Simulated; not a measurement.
# C3HF5O: one molecule under many settings

Aim: run C3HF5O under a spread of inputs, and see what each costs and gives.

The runs use an electronic-structure code, Gaussian basis; the settings change from run to run.

## Step 1: The relaxed structure

An earlier PBE0-D4 in a triple-zeta def2 set relaxation fixed the geometry.

10 atoms, charge 0, spin multiplicity 1.

Atoms are counted from 1 here; the program's logs count them from 0.

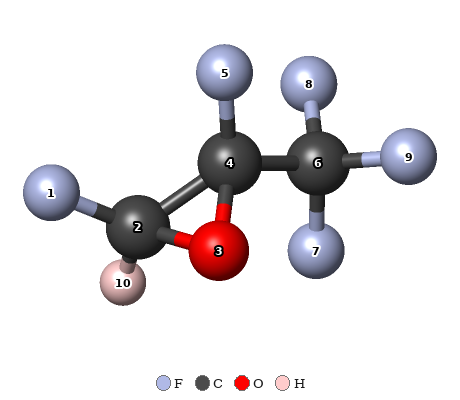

The geometry (fluorine light blue, carbon dark grey, oxygen red, hydrogen pink); atoms are numbered from 1 in the order of the file.

## Step 2: r2SCAN50/def2-SVP

This run has a point charge of 2.00 e beside it, high accuracy.

in.yaml

```yaml
crystal:
  periodic: [false, false, false]
  atoms:
    - {symbol: F, position_ang: [-1.929353, 1.598898, -0.129656]}
    - {symbol: C, position_ang: [-1.219427, 0.564165, 0.324319]}
    - {symbol: O, position_ang: [-0.147592, 0.889528, 1.166093]}
    - {symbol: C, position_ang: [0.163335, 0.448729, -0.110414]}
    - {symbol: F, position_ang: [0.667844, 1.362270, -0.942670]}
    - {symbol: C, position_ang: [0.927639, -0.860344, -0.211247]}
    - {symbol: F, position_ang: [0.336951, -1.789773, 0.537753]}
    - {symbol: F, position_ang: [0.952388, -1.286067, -1.470086]}
    - {symbol: F, position_ang: [2.178470, -0.711206, 0.209583]}
    - {symbol: H, position_ang: [-1.847056, -0.267199, 0.629323]}
basis:
  gaussian: {orbitals: def2-SVP, point_charges: [{charge: 2.00, position_ang: [6.116, -0.923, -0.366]}]}
hamiltonian: {xc: {name: r2SCAN50}}
accuracy: high
output: {forces: true}
```

The run is started by

```bash
dft run in.yaml --threads 4 --pin off --events-out ev --progress --plain --max-ram 11315MiB
```

Log:

```text
Functional definition: r2SCAN50
  name "r2SCAN50"
  cite "Bursch, Neugebauer, Ehlert & Grimme, J. Chem. Phys. 156, 134105 (2022) doi:10.1063/5.0086040"
  cite "Furness, Kaplan, Ning, Perdew & Sun, J. Phys. Chem. Lett. 11, 8208 (2020) doi:10.1021/acs.jpclett.0c02405"
  cite "Furness, Kaplan, Ning, Perdew & Sun, J. Phys. Chem. Lett. 11, 9248 (2020) doi:10.1021/acs.jpclett.0c03077"
  parent r2scan
  parameter a = 0.5
  parameter k0 = 0.174
  parameter k1 = 0.065
  parameter a1 = 4.9479
  exchange = (1 - a)*r2scan_x(k0 = k0, k1 = k1, a1 = a1) + a*exact_x
  correlation = r2scan_c
3005 factors; integrals over basis functions are off by at most 7.9e-9 eV
mean field evaluation 1: about -18725.2428 eV, gradient 5.0e1 eV
mean field evaluation 2: about -18724.8966 eV, gradient 5.3e1 eV
mean field evaluation 4: about -18729.1346 eV, gradient 2.3e0 eV
mean field evaluation 8: about -18729.9476 eV, gradient 3.1e-1 eV
mean field evaluation 16: about -18729.9478 eV, gradient 8.3e-5 eV
mean field -18729.94781616 eV, -688.3128866291 hartree, gradient 6.7e-8 eV, S^2 0.000000; 0 other end points of the search recorded, 0 dependent functions left out
the calculation of the forces begins
reference -18729.94781638 eV, -688.3128866374 hartree; 36, 36 occupied and 95, 95 virtual orbitals, 3005 factors
Total energy: -18729.94781638 eV, -688.3128866374 hartree
Atom 0 at    -1.929353     1.598898    -0.129656 Å, force     0.967251    -1.086447     0.412458 eV/Å
Atom 1 at    -1.219427     0.564165     0.324319 Å, force    -0.129812     1.143877    -0.003218 eV/Å
Atom 2 at    -0.147592     0.889528     1.166093 Å, force    -0.129580    -0.642292    -1.473564 eV/Å
Atom 3 at     0.163335     0.448729    -0.110414 Å, force    -0.280430     0.614625     0.509507 eV/Å
Atom 4 at     0.667844     1.362270    -0.942670 Å, force    -0.093687    -0.656731     0.484743 eV/Å
Atom 5 at     0.927639    -0.860344    -0.211247 Å, force    -1.854111    -0.557484    -0.175892 eV/Å
Atom 6 at     0.336951    -1.789773     0.537753 Å, force     0.908263     0.997759    -0.763346 eV/Å
Atom 7 at     0.952388    -1.286067    -1.470086 Å, force     0.364468     0.350149     1.118100 eV/Å
Atom 8 at     2.178470    -0.711206     0.209583 Å, force     0.371354    -0.163892    -0.141569 eV/Å
Atom 9 at    -1.847056    -0.267199     0.629323 Å, force     0.035771    -0.027998     0.008225 eV/Å
Dipole moment:    -0.590375    -0.232688     0.035570 e Å
```

Run time: 6.5 s. Hardware: 4 threads of Intel Xeon 6975P-C, shared host; peak memory 0.78 GiB.

Largest force 1.944 eV/Å, dipole 3.05 D.

## Step 3: B2PLYP/x2c-TZVPPall

This run has charge -1, multiplicity 2, a grid of angular degree 11.

in.yaml: that of step 2 with these lines changed.

```diff
@@ -14,5 +14,6 @@
 basis:
-  gaussian: {orbitals: def2-SVP, point_charges: [{charge: 2.00, position_ang: [6.116, -0.923, -0.366]}]}
-hamiltonian: {xc: {name: r2SCAN50}}
-accuracy: high
+  gaussian: {orbitals: x2c-TZVPPall, final_grid: {core_spheres: 5, valence_spheres: 4, degree: 11}}
+total_charge: -1
+magnetization: {spin_polarized: true, initial_magnetization: 1}
+hamiltonian: {xc: {name: B2PLYP}}
 output: {forces: true}
```

Launched as before.

Log:

```text
Functional definition: B2PLYP
  name "B2PLYP"
  cite "Grimme, J. Chem. Phys. 124, 034108 (2006) doi:10.1063/1.2148954"
  cite "Becke, Phys. Rev. A 38, 3098 (1988) doi:10.1103/PhysRevA.38.3098"
  cite "Lee, Yang & Parr, Phys. Rev. B 37, 785 (1988) doi:10.1103/PhysRevB.37.785"
  parameter a = 0.53
  parameter c = 0.27
  exchange = (1 - a)*b88_x + a*exact_x
  correlation = (1 - c)*lyp_c + c*(mp2_os + mp2_ss)
1949 factors; integrals over basis functions are off by at most 8.8e-4 eV
mean field evaluation 1: about -18744.3243 eV, gradient 3.3e1 eV
mean field evaluation 2: about -18744.6228 eV, gradient 3.3e1 eV
mean field evaluation 4: about -18748.5911 eV, gradient 4.5e0 eV
mean field evaluation 8: about -18748.6874 eV, gradient 6.9e-1 eV
mean field evaluation 16: about -18748.7000 eV, gradient 4.4e-2 eV
mean field evaluation 32: about -18748.7003 eV, gradient 3.8e-4 eV
mean field evaluation 64: about -18748.6035 eV, gradient 1.8e0 eV
a density is far from that of the atoms, so the factors are made again for it
1983 factors; integrals over basis functions are off by at most 8.6e-4 eV
mean field evaluation 96: about -18748.7002 eV, gradient 8.1e-3 eV
mean field evaluation 128: about -18748.5503 eV, gradient 7.1e-1 eV
mean field -18748.70025891 eV, -689.0020261893 hartree, gradient 5.9e-6 eV, S^2 0.751532; 7 other end points of the search recorded, 0 dependent functions left out
9 core orbitals not correlated: weight in the atoms' cores, before any rotation towards them, 1.000 or more for the frozen orbitals, at most 0.000 for the correlated occupied ones
reference -18748.70044705 eV, -689.0020331034 hartree; 28, 27 occupied and 256, 257 virtual orbitals, 1983 factors
second order -63.25865716 eV of doubles, -0.00000000 eV of singles
the calculation of the forces begins
Total energy: -18765.78028448 eV, -689.6297055519 hartree
Relativity: scalar
Atom 0 at    -1.929353     1.598898    -0.129656 Å, force    -0.427543     0.675609    -0.269293 eV/Å
Atom 1 at    -1.219427     0.564165     0.324319 Å, force     1.257915    -0.900595    -0.852540 eV/Å
Atom 2 at    -0.147592     0.889528     1.166093 Å, force     1.101987     1.008115     1.687067 eV/Å
Atom 3 at     0.163335     0.448729    -0.110414 Å, force    -2.079837    -1.410675     0.144921 eV/Å
Atom 4 at     0.667844     1.362270    -0.942670 Å, force     1.667573     1.562573    -1.127090 eV/Å
Atom 5 at     0.927639    -0.860344    -0.211247 Å, force    -1.597734     1.053461     0.360569 eV/Å
Atom 6 at     0.336951    -1.789773     0.537753 Å, force     0.175422    -0.266785     0.172175 eV/Å
Atom 7 at     0.952388    -1.286067    -1.470086 Å, force     0.356986    -0.638244    -0.951295 eV/Å
Atom 8 at     2.178470    -0.711206     0.209583 Å, force     1.068503    -0.036374     0.261836 eV/Å
Atom 9 at    -1.847056    -0.267199     0.629323 Å, force    -1.523270    -1.047084     0.573652 eV/Å
Dipole moment:     1.340364    -0.006595    -0.368881 e Å
```

It took 55 s on 4 threads of Intel Xeon 6975P-C, shared host; peak memory 1.6 GiB.

Largest force 2.548 eV/Å, ⟨S²⟩ 0.752.

## Step 4: wB97X-V/def2-TZVP

Options: charge +1, multiplicity 2, atoms shaken by 0.15 Å.

in.yaml

```yaml
crystal:
  periodic: [false, false, false]
  atoms:
    - {symbol: F, position_ang: [-2.174867, 1.610273, 0.086402]}
    - {symbol: C, position_ang: [-1.182432, 0.642256, 0.511767]}
    - {symbol: O, position_ang: [-0.245411, 0.915523, 1.216609]}
    - {symbol: C, position_ang: [0.196267, 0.490703, -0.166589]}
    - {symbol: F, position_ang: [0.590917, 1.190058, -0.906847]}
    - {symbol: C, position_ang: [0.881959, -0.988761, -0.370787]}
    - {symbol: F, position_ang: [0.536185, -1.699467, 0.488139]}
    - {symbol: F, position_ang: [1.266303, -1.697756, -1.655640]}
    - {symbol: F, position_ang: [2.000623, -0.822627, 0.215337]}
    - {symbol: H, position_ang: [-1.743089, -0.494364, 0.499276]}
basis:
  gaussian: {orbitals: def2-TZVP}
total_charge: 1
magnetization: {spin_polarized: true, initial_magnetization: 1}
hamiltonian: {xc: {name: wB97X-V}}
output: {forces: true}
```

The command is unchanged.

Log:

```text
Functional definition: wB97X-V
  name "wB97X-V"
  cite "Mardirossian & Head-Gordon, Phys. Chem. Chem. Phys. 16, 9904 (2014) doi:10.1039/C3CP54374A"
  cite "Becke, J. Chem. Phys. 107, 8554 (1997) doi:10.1063/1.475007"
  cite "Vydrov & Van Voorhis, J. Chem. Phys. 133, 244103 (2010) doi:10.1063/1.3521275"
  parameter omega = 0.3/bohr
  parameter cx = 0.167
  parameter cx1 = 0.603
  parameter cx2 = 1.194
  parameter css0 = 0.556
  parameter css1 = -0.257
  parameter cos0 = 1.219
  parameter cos1 = -1.850
  parameter b = 6.0
  parameter c = 0.01
  exchange = spin_sum(e_x_unif_sr(omega)*poly(b97_u_x, 1 - cx, cx1, cx2)) + cx*exact_x_sr(omega) + exact_x_lr(omega)
  correlation = spin_sum(e_c_pw_same_spin*poly(b97_u_same, css0, css1))
      + integral(e_c_pw_opposite_spin*poly(b97_u_opposite, cos0, cos1)) + vv10(b, c)
1515 factors; their error is unknown
300 factors; integrals over basis functions are off by at most 6.8e-6 eV
mean field evaluation 1: about -18732.7235 eV, gradient 5.6e1 eV
mean field evaluation 2: about -18729.0148 eV, gradient 6.9e1 eV
mean field evaluation 4: about -18741.5364 eV, gradient 2.9e0 eV
mean field evaluation 8: about -18741.5759 eV, gradient 1.9e-1 eV
mean field evaluation 16: about -18741.6055 eV, gradient 3.9e-3 eV
mean field -18741.60553979 eV, -688.7413000709 hartree, gradient 3.6e-5 eV, S^2 0.754683; 0 other end points of the search recorded, 0 dependent functions left out
the calculation of the forces begins
reference -18741.60553854 eV, -688.7413000250 hartree; 36, 35 occupied and 249, 250 virtual orbitals, 1515 factors
Total energy: -18741.60553854 eV, -688.7413000250 hartree
Atom 0 at    -2.174867     1.610273     0.086402 Å, force     3.420471    -2.598491     1.489751 eV/Å
Atom 1 at    -1.182432     0.642256     0.511767 Å, force   -11.565716    -2.711584    -4.484784 eV/Å
Atom 2 at    -0.245411     0.915523     1.216609 Å, force     5.968587     2.092500     2.977718 eV/Å
Atom 3 at     0.196267     0.490703    -0.166589 Å, force    -4.709378   -13.047715     7.628506 eV/Å
Atom 4 at     0.590917     1.190058    -0.906847 Å, force     6.157767    12.904197   -10.768562 eV/Å
Atom 5 at     0.881959    -0.988761    -0.370787 Å, force     4.510184     2.143973    -4.979088 eV/Å
Atom 6 at     0.536185    -1.699467     0.488139 Å, force   -11.224827   -10.256185     6.138190 eV/Å
Atom 7 at     1.266303    -1.697756    -1.655640 Å, force    -2.676304     3.071316     3.320351 eV/Å
Atom 8 at     2.000623    -0.822627     0.215337 Å, force     8.898944     5.543672    -1.397458 eV/Å
Atom 9 at    -1.743089    -0.494364     0.499276 Å, force     1.220273     2.858316     0.075375 eV/Å
Dipole moment:    -0.592764     0.346042     0.222793 e Å
```

Run time: 13 s. Hardware: 4 threads of Intel Xeon 6975P-C, shared host; peak memory 1.5 GiB.

Largest force 17.900 eV/Å, ⟨S²⟩ 0.755.

## Step 5: PBE-QIDH/6-31++G**

in.yaml

```yaml
crystal:
  periodic: [false, false, false]
  atoms:
    - {symbol: F, position_ang: [-1.929353, 1.598898, -0.129656]}
    - {symbol: C, position_ang: [-1.219427, 0.564165, 0.324319]}
    - {symbol: O, position_ang: [-0.147592, 0.889528, 1.166093]}
    - {symbol: C, position_ang: [0.163335, 0.448729, -0.110414]}
    - {symbol: F, position_ang: [0.667844, 1.362270, -0.942670]}
    - {symbol: C, position_ang: [0.927639, -0.860344, -0.211247]}
    - {symbol: F, position_ang: [0.336951, -1.789773, 0.537753]}
    - {symbol: F, position_ang: [0.952388, -1.286067, -1.470086]}
    - {symbol: F, position_ang: [2.178470, -0.711206, 0.209583]}
    - {symbol: H, position_ang: [-1.847056, -0.267199, 0.629323]}
basis:
  gaussian: {orbitals: "6-31++G**"}
hamiltonian: {xc: {name: PBE-QIDH}}
```

Same command.

Log:

```text
Functional definition: PBE-QIDH
  name "PBE-QIDH"
  cite "Brémond, Sancho-García, Pérez-Jiménez & Adamo, J. Chem. Phys. 141, 031101 (2014) doi:10.1063/1.4890314"
  cite "Perdew, Burke & Ernzerhof, Phys. Rev. Lett. 77, 3865 (1996) doi:10.1103/PhysRevLett.77.3865"
  parameter a = 3^(-1/3)
  parameter c = 1/3
  exchange = (1 - a)*pbe_x + a*exact_x
  correlation = (1 - c)*pbe_c + c*(mp2_os + mp2_ss)
1482 factors; integrals over basis functions are off by at most 9.0e-4 eV
mean field evaluation 1: about -18713.3712 eV, gradient 5.0e1 eV
mean field evaluation 2: about -18713.4537 eV, gradient 5.0e1 eV
mean field evaluation 4: about -18717.6358 eV, gradient 4.3e0 eV
mean field evaluation 8: about -18717.6832 eV, gradient 4.9e-1 eV
mean field evaluation 16: about -18717.6837 eV, gradient 2.6e-4 eV
mean field -18717.68373294 eV, -687.8621898837 hartree, gradient 9.5e-6 eV, S^2 0.000000; 0 other end points of the search recorded, 0 dependent functions left out
9 core orbitals not correlated: weight in the atoms' cores, before any rotation towards them, 1.000 or more for the frozen orbitals, at most 0.000 for the correlated occupied ones
reference -18717.68375810 eV, -687.8621908084 hartree; 27, 27 occupied and 141, 141 virtual orbitals, 1482 factors
second order -44.21904234 eV of doubles, -0.00000000 eV of singles
Total energy: -18732.42343888 eV, -688.4038640862 hartree
```

It took 2.6 s on 4 threads of Intel Xeon 6975P-C, shared host; peak memory 0.5 GiB.

## Step 6: PBE0-DH/ANO-RCC-VTZP

Options: atoms shaken by 0.08 Å, a grid of angular degree 23, high accuracy.

in.yaml

```yaml
crystal:
  periodic: [false, false, false]
  atoms:
    - {symbol: F, position_ang: [-1.875015, 1.384540, 0.026251]}
    - {symbol: C, position_ang: [-1.323226, 0.425854, 0.245085]}
    - {symbol: O, position_ang: [-0.074655, 0.908934, 0.976873]}
    - {symbol: C, position_ang: [0.133607, 0.355541, -0.208146]}
    - {symbol: F, position_ang: [0.684175, 1.242572, -0.985658]}
    - {symbol: C, position_ang: [0.872582, -0.787647, -0.273091]}
    - {symbol: F, position_ang: [0.445274, -1.793964, 0.420640]}
    - {symbol: F, position_ang: [0.933343, -1.357688, -1.455181]}
    - {symbol: F, position_ang: [2.223757, -0.783006, 0.333265]}
    - {symbol: H, position_ang: [-1.894081, -0.176591, 0.616283]}
basis:
  gaussian: {orbitals: ANO-RCC-VTZP, final_grid: {core_spheres: 8, valence_spheres: 7, degree: 23}}
hamiltonian: {xc: {name: PBE0-DH}}
accuracy: high
```

Same command.

Log:

```text
Functional definition: PBE0-DH
  name "PBE0-DH"
  cite "Brémond & Adamo, J. Chem. Phys. 135, 024106 (2011) doi:10.1063/1.3604569"
  cite "Perdew, Burke & Ernzerhof, Phys. Rev. Lett. 77, 3865 (1996) doi:10.1103/PhysRevLett.77.3865"
  parameter a = 1/2
  parameter c = 1/8
  exchange = (1 - a)*pbe_x + a*exact_x
  correlation = (1 - c)*pbe_c + c*(mp2_os + mp2_ss)
5596 factors; integrals over basis functions are off by at most 3.0e-9 eV
mean field evaluation 1: about -18744.4446 eV, gradient 5.6e1 eV
mean field evaluation 2: about -18745.2636 eV, gradient 5.6e1 eV
mean field evaluation 4: about -18749.7011 eV, gradient 7.0e0 eV
mean field evaluation 8: about -18749.8037 eV, gradient 8.2e-1 eV
mean field evaluation 16: about -18749.8049 eV, gradient 2.3e-4 eV
mean field -18749.80491764 eV, -689.0426216491 hartree, gradient 6.9e-8 eV, S^2 0.000000; 0 other end points of the search recorded, 0 dependent functions left out
9 core orbitals not correlated: weight in the atoms' cores, before any rotation towards them, 1.000 or more for the frozen orbitals, at most 0.000 for the correlated occupied ones
reference -18749.80492111 eV, -689.0426217765 hartree; 27, 27 occupied and 248, 248 virtual orbitals, 5596 factors
second order -63.65964911 eV of doubles, -0.00000000 eV of singles
Total energy: -18757.76237725 eV, -689.3350528959 hartree
Relativity: scalar
```

Run time: 68 s. Hardware: 4 threads of Intel Xeon 6975P-C, shared host; peak memory 3.4 GiB.

## Step 7: wB97M-V/6-31G*

in.yaml

```yaml
crystal:
  periodic: [false, false, false]
  atoms:
    - {symbol: F, position_ang: [-1.929353, 1.598898, -0.129656]}
    - {symbol: C, position_ang: [-1.219427, 0.564165, 0.324319]}
    - {symbol: O, position_ang: [-0.147592, 0.889528, 1.166093]}
    - {symbol: C, position_ang: [0.163335, 0.448729, -0.110414]}
    - {symbol: F, position_ang: [0.667844, 1.362270, -0.942670]}
    - {symbol: C, position_ang: [0.927639, -0.860344, -0.211247]}
    - {symbol: F, position_ang: [0.336951, -1.789773, 0.537753]}
    - {symbol: F, position_ang: [0.952388, -1.286067, -1.470086]}
    - {symbol: F, position_ang: [2.178470, -0.711206, 0.209583]}
    - {symbol: H, position_ang: [-1.847056, -0.267199, 0.629323]}
basis:
  gaussian: {orbitals: "6-31G*"}
hamiltonian: {xc: {name: wB97M-V}}
output: {forces: true}
```

The command is unchanged.

Log:

```text
Functional definition: wB97M-V
  name "wB97M-V"
  cite "Mardirossian & Head-Gordon, J. Chem. Phys. 144, 214110 (2016) doi:10.1063/1.4952647"
  cite "Becke, J. Chem. Phys. 107, 8554 (1997) doi:10.1063/1.475007"
  cite "Vydrov & Van Voorhis, J. Chem. Phys. 133, 244103 (2010) doi:10.1063/1.3521275"
  # Of w^i u^j: cxij and so on, Table III.
  parameter omega = 0.3/bohr
  parameter cx = 0.15
  parameter cx01 = 1.007
  parameter cx10 = 0.259
  parameter css00 = 0.443
  parameter css04 = -1.437
  parameter css10 = -4.535
  parameter css20 = -3.390
  parameter css43 = 4.278
  parameter cos00 = 1.000
  parameter cos10 = 1.358
  parameter cos20 = 2.924
  parameter cos21 = -8.812
  parameter cos60 = -1.390
  parameter cos61 = 9.142
  parameter b = 6.0
  parameter c = 0.01
  gx(w, u) = 1 - cx + cx01*u + cx10*w
  gss(w, u) = css00 + css04*u^4 + css10*w + css20*w^2 + css43*w^4*u^3
  gos(w, u) = cos00 + cos10*w + (cos20 + cos21*u)*w^2 + (cos60 + cos61*u)*w^6
  exchange = spin_sum(e_x_unif_sr(omega)*gx(b97_w, b97_u_x)) + cx*exact_x_sr(omega) + exact_x_lr(omega)
  correlation = spin_sum(e_c_pw_mod_same_spin*gss(b97_w, b97_u_same))
      + integral(e_c_pw_mod_opposite_spin*gos(b97_w_opposite, b97_u_opposite)) + vv10(b, c)
1219 factors; integrals over basis functions are off by at most 9.6e-4 eV
243 factors; integrals over basis functions are off by at most 2.0e-6 eV
mean field evaluation 1: about -18746.7587 eV, gradient 5.8e1 eV
mean field evaluation 2: about -18745.8658 eV, gradient 6.6e1 eV
mean field evaluation 4: about -18752.2648 eV, gradient 2.1e0 eV
mean field evaluation 8: about -18752.4945 eV, gradient 1.4e-1 eV
mean field evaluation 16: about -18752.4946 eV, gradient 1.3e-4 eV
mean field -18752.49458755 eV, -689.1414651953 hartree, gradient 4.8e-5 eV, S^2 0.000000; 0 other end points of the search recorded, 0 dependent functions left out
the calculation of the forces begins
reference -18752.49460591 eV, -689.1414658698 hartree; 36, 36 occupied and 101, 101 virtual orbitals, 1219 factors
Total energy: -18752.49460591 eV, -689.1414658698 hartree
Atom 0 at    -1.929353     1.598898    -0.129656 Å, force    -0.196166     0.335664    -0.194769 eV/Å
Atom 1 at    -1.219427     0.564165     0.324319 Å, force    -0.109832    -0.361576     0.005360 eV/Å
Atom 2 at    -0.147592     0.889528     1.166093 Å, force     0.178356     0.085371     0.537762 eV/Å
Atom 3 at     0.163335     0.448729    -0.110414 Å, force     0.064702    -0.453003    -0.096896 eV/Å
Atom 4 at     0.667844     1.362270    -0.942670 Å, force     0.162076     0.319741    -0.328386 eV/Å
Atom 5 at     0.927639    -0.860344    -0.211247 Å, force    -0.176104     0.344665     0.071116 eV/Å
Atom 6 at     0.336951    -1.789773     0.537753 Å, force    -0.277723    -0.244747     0.283549 eV/Å
Atom 7 at     0.952388    -1.286067    -1.470086 Å, force    -0.019660    -0.074638    -0.444300 eV/Å
Atom 8 at     2.178470    -0.711206     0.209583 Å, force     0.390612     0.108424     0.134344 eV/Å
Atom 9 at    -1.847056    -0.267199     0.629323 Å, force    -0.016262    -0.059901     0.032221 eV/Å
Dipole moment:    -0.253093    -0.234560    -0.013890 e Å
```

Run time: 3.8 s. Hardware: 4 threads of Intel Xeon 6975P-C, shared host; peak memory 0.5 GiB.

Largest force 0.573 eV/Å, dipole 1.66 D.

(Part 1 of 2 ends here.)
